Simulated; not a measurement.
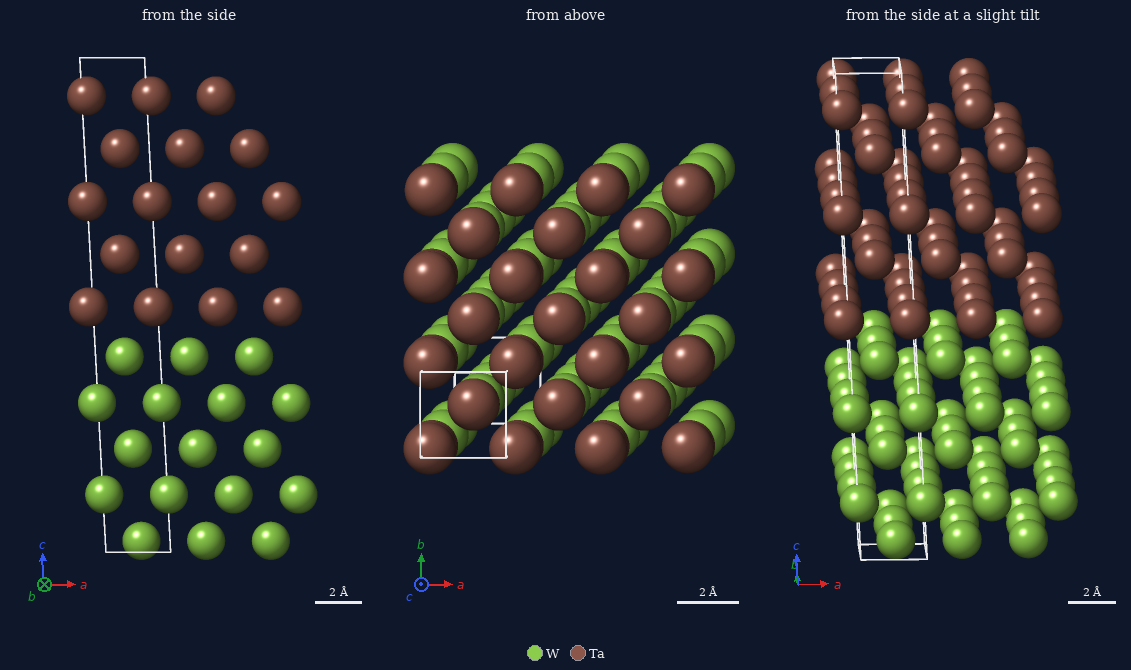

A spheres-only picture of a periodic stack of two materials, seen from the side, from above and from the side at a slight tilt; the box is the simulation cell in a reduced setting, and 3×3 cells are drawn in the plane (a layer on the cell's face shows at both ends).

Question: What is joined to what, and on which faces?

Answer: W (1 0 0) (Fm-3m, 5 atoms) and Ta (1 0 0) (Fm-3m, 5 atoms).

Question: Give the in-plane cell and the period of the stack.

Answer: The in-plane vectors are 2.83 and 2.83 Å long, those of W, to which Ta is strained; the stack repeats after 21.6 Å.

The atoms and the stacking vector were relaxed with DFT PBEsol, scalar-relativistic, plane waves, PAW, the in-plane cell held. The two parents, named as they started, are listed structures, not always the stable forms, and thin layers can change their stacking on relaxation.

The PBEsol cell relaxation behind this (10 atoms in its input) took 3 min of wall time on 2 threads of AMD EPYC 9R45 (Zen 5), with a peak memory of 1.2 GiB. The host was shared with other jobs. The program was a development build.
